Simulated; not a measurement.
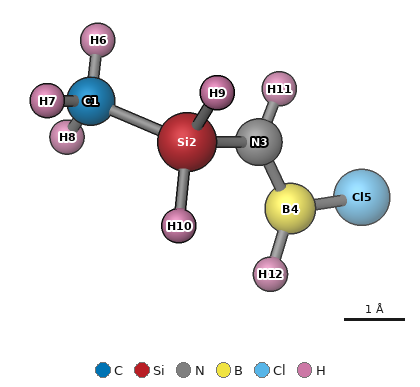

Figure 1. The structure as given in the input (ball-and-stick view, seen at a tilt; atoms are numbered from 1 in the order of the input).

# CH7BClNSi (charge −1): single-point calculation

- system: CH7BClNSi, charge −1, multiplicity 2
- method: UKS PBEsol-d4/cc-pVDZ

The geometry comes from this level: PBE0-D4/def2-TZVP.

Input:
```yaml
crystal:
  periodic: [false, false, false]
  atoms:
    - {symbol: C, position_ang: [-0.417996, -0.767454, -1.730501]}
    - {symbol: Si, position_ang: [0.513518, -0.750572, -0.118104]}
    - {symbol: N, position_ang: [-0.263375, 0.285216, 1.061219]}
    - {symbol: B, position_ang: [0.222318, 1.497647, 1.544189]}
    - {symbol: Cl, position_ang: [-0.711390, 2.426082, 2.727148]}
    - {symbol: H, position_ang: [-1.442647, -1.120847, -1.590230]}
    - {symbol: H, position_ang: [0.070437, -1.433581, -2.446733]}
    - {symbol: H, position_ang: [-0.459080, 0.233357, -2.166233]}
    - {symbol: H, position_ang: [0.568497, -2.129814, 0.437537]}
    - {symbol: H, position_ang: [1.888419, -0.224606, -0.294015]}
    - {symbol: H, position_ang: [-1.157505, -0.015522, 1.428210]}
    - {symbol: H, position_ang: [1.265705, 1.944894, 1.181611]}
basis:
  gaussian: {orbitals: cc-pVDZ}
total_charge: -1
magnetization: {spin_polarized: true, initial_magnetization: 1}
hamiltonian: {xc: {name: PBEsol}, dispersion: d4}
scf: {lower_state_search: light}
```

Machine: 4 threads of Arm Neoverse V1, 23 GiB of memory available, shared host.

Run as:
```bash
dft run in.yaml --threads 4 --pin off --events-out ev --progress --plain --max-ram 10444MiB
```

The program's output:
```
Functional definition: PBEsol
  name "PBEsol"
  cite "Perdew et al., Phys. Rev. Lett. 100, 136406 (2008) doi:10.1103/PhysRevLett.100.136406"
  cite "Perdew, Burke & Ernzerhof, Phys. Rev. Lett. 77, 3865 (1996) doi:10.1103/PhysRevLett.77.3865"
  parent pbesol
  exchange = pbesol_x
  correlation = pbesol_c
1440 factors; their error is unknown
mean field evaluation 1: about -23648.1949 eV, gradient 4.3e1 eV
mean field evaluation 2: about -23617.5822 eV, gradient 8.4e1 eV
mean field evaluation 4: about -23654.9080 eV, gradient 1.6e1 eV
mean field evaluation 8: about -23657.2497 eV, gradient 2.8e-1 eV
mean field evaluation 16: about -23657.1959 eV, gradient 1.5e-3 eV
mean field evaluation 32: about -23654.5008 eV, gradient 8.9e0 eV
mean field -23657.19587567 eV, -869.3859130075 hartree, gradient 7.2e-6 eV, S^2 0.752607; 8 other end points of the search recorded, 0 dependent functions left out
reference -23657.19591899 eV, -869.3859145994 hartree; 29, 28 occupied and 84, 85 virtual orbitals, 1440 factors
Total energy: -23657.29958015 eV, -869.3897240769 hartree
```

Summary:

```json
{"quantity": "outcome", "value": "converged"}
{"quantity": "total energy", "value": "−23657.2996 eV"}
{"quantity": "mean-field energy", "value": "−23657.1959 eV"}
{"quantity": "dispersion energy", "value": "−0.1037 eV"}
{"quantity": "⟨S²⟩", "value": "0.753"}
{"quantity": "SCF solution under orbital rotations", "value": "stable"}
{"quantity": "wall time", "value": "4.5 s (CPU time 17 s)"}
{"quantity": "peak memory", "value": "0.57 GiB"}
```
